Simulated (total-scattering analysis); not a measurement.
# Neighbours and bond angles in glassy 94SiO₂–6Al₂O₃ (mol %)

Glassy 94SiO₂–6Al₂O₃ (mol %) at 300 K, in a periodic box of 901 atoms; classical molecular dynamics, Morse and Coulomb pair potential with partial charges (Pedone, Malavasi, Menziani, Cormack and Segre, J. Phys. Chem. B 110, 11780 (2006)). The density is 2.37 g/cm³. All curves are averages over 8.0 ps. How it was made: 901 atoms placed at random at 2.24 g/cm³, melted at 3500 K for 8 ps, cooled at 200 K/ps. So fast a quench leaves no time for crystals.

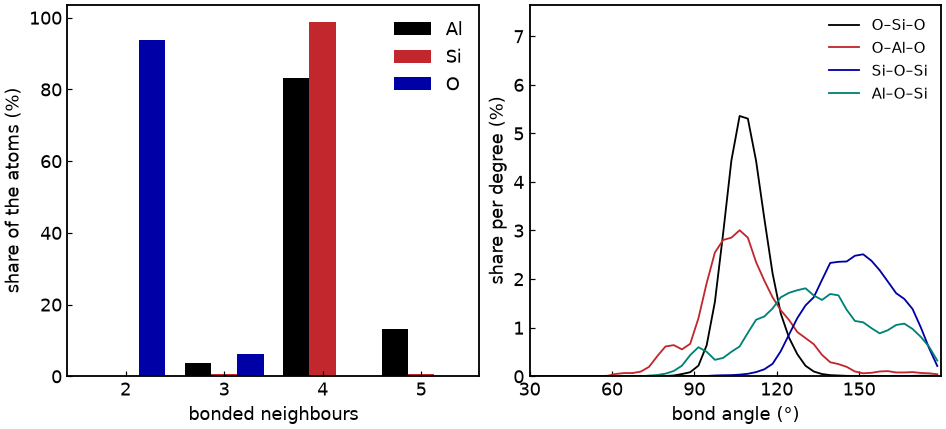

Two atoms count as bonded up to 2.06 Å for Si–O and 2.60 Å for Al–O, each the first minimum of its pair function. 83 % of the Al atoms have four neighbours (4.09 on average). Nearly all Si atoms have four neighbours. 94 % of the O atoms have two neighbours (2.06 on average). The O–Si–O angle is most often about 108°, near the 109.5° in a regular tetrahedron. The O–Al–O angle is most often about 106°, near the 109.5° in a regular tetrahedron. The Si–O–Si angle is most common between 140° and 158°, the angle at the corner that two polyhedra share. Of the rings in the network, those of five are the most common (32 %).

Unless a measurement is named, the values are calculated.

Run time: 98 s on 1 thread of Arm Neoverse V1, shared host (LAMMPS, dynamics of 19617 steps in all, Al2Si16O35, 901 atoms).
